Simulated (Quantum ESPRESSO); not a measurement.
## RbCl: pressure against volume, fitted and tested on a withheld row

The database entry behind the starting cell differs from later determinations by our own check (about 0.5 % short), so it need not match the best structure at ambient conditions.

System: RbCl, 1 Rb and 1 Cl in the cell, space group Fm-3m. From the study “Grüneisen parameters and expansion of RbCl (Fm-3m)”.

Method: DFT PBE+D3(BJ), scalar-relativistic, plane waves, GBRV ultrasoft pseudopotentials (Quantum ESPRESSO 7.5). Settings shared by all rows: cutoff 40 Ry, 6×6×6 k-mesh, fixed occupations, SCF threshold 1.00e-12 Ry. The supercell is 7.8 Å across at its narrowest and was not tested against a larger one: only its own wavevectors are exact, and acoustic branches between them, with the entropy at low temperature, can be off.

Each row is one run; the cell is scaled evenly and the fractional positions agree within 0.0002.

The table, with one value held back (times on 4 MPI ranks of Arm Neoverse V1, shared host):

```
volume (Å³/atom)  pressure (GPa)   time
          34.988           0.347  4.2 s
          35.702           0.001  4.3 s
          36.416          -0.307  4.3 s
           37.13               ?  4.4 s
          37.844          -0.822  4.5 s
          38.737          -1.087  4.6 s
```

Fit the rows given and predict the pressure at volume = 37.13 Å³/atom.

**Law.** The bulk modulus is B = −dP/d ln V, and it changes with volume, so the pressure is fitted as a parabola in u = ln(V/37.13). In symbols, P = c0 + c1 u + c2 u², with pressure in GPa.

**Fit.** Least squares on 5 rows gives c0 = -0.58105, c1 = -13.4505 and c2 = 36.223.

```
volume (Å³/atom)          u  computed      fit  computed − fit
          34.988   -0.05942     0.347   0.3461          0.0009
          35.702  -0.039219     0.001   0.0022         -0.0012
          36.416  -0.019417    -0.307  -0.3062         -0.0008
          37.844   0.019047    -0.822  -0.8241          0.0021
          38.737    0.04237    -1.087  -1.0859         -0.0011
```

At V = 37.13, where u = 0, the slope gives B = −dP/d ln V = 13.5 GPa. The fit crosses zero pressure at u = -0.0391, V = 35.71 Å³/atom.

**Prediction.** At volume = 37.13 Å³/atom, u = 0, so the law predicts -0.5810 GPa. The computed value is -0.579 GPa, 0.0020 above the prediction (0.4 % of it). The row lies between fitted rows, so this is an interpolation. The miss is 1.6 times the rms residual of the fit, 0.0013.

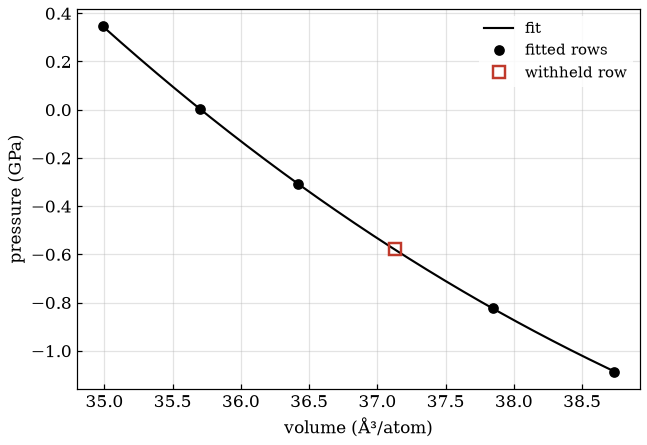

The rows, the fitted law and the withheld row.

[Logs are printed without paths, hosts, clocks, repeated set-up lines and the standing remarks that a program may print on its own settings, such as how far it seeks lower states.]

[Hosts, paths, dates, database ids (printed as entryN), source tags and the programs' standing remarks are cut or masked in the printed files.]

[A step with changed settings may run another functional than the one named; its input shows which.]
